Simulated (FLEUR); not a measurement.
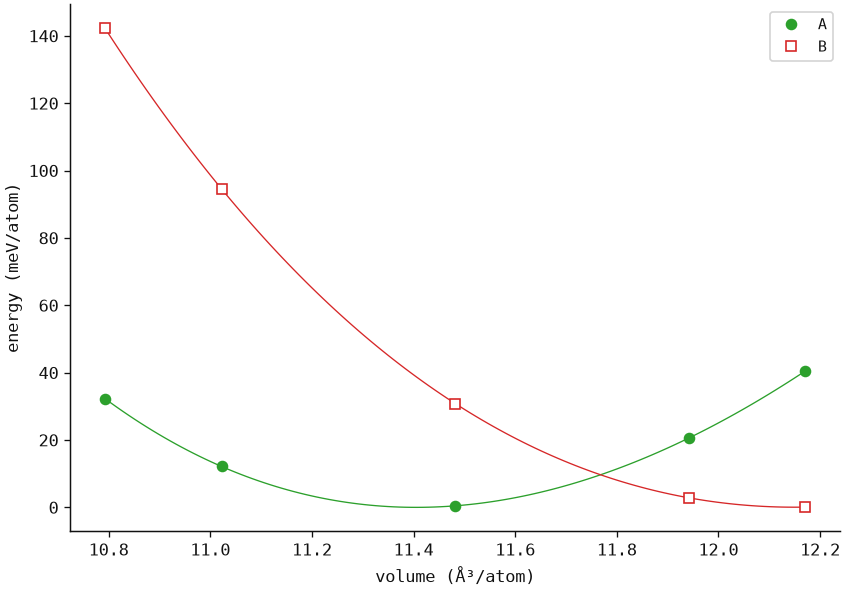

The figure compares two calculations of the energy against volume, each curve from its own zero. The first is for HfN, space group Fm-3m (No. 225).

The cell holds 2 atoms.

Computed with FLEUR MaX-R8.1 (later development tree): all-electron LAPW DFT, no spin polarisation; energies at scaled volumes of the given cell, shape and fractions fixed, counted from the fit's minimum, third-order Birch-Murnaghan fit. Level: PBEsol.

- k mesh: 10×10×10
- occupations: Fermi–Dirac
- smearing width: 0.05 eV
- potentials: all electron
- program settings: basis FLAPW, kmax 4.93 1/bohr

In the second, the level changes from PBEsol to BLYP.

Which of A and B is the second calculation, and what did the change do?

Answer. B. The equilibrium volume rises from 11.40 to 12.15 Å³/atom (+6.6 %) and the bulk modulus falls from 284 to 242 GPa (−15 %).

For BLYP, limits of the calculation: the fit and the printed pressures don't fully agree, or the minimum lies near the end of the range.

V0 and the bulk modulus come from third-order Birch–Murnaghan fits.
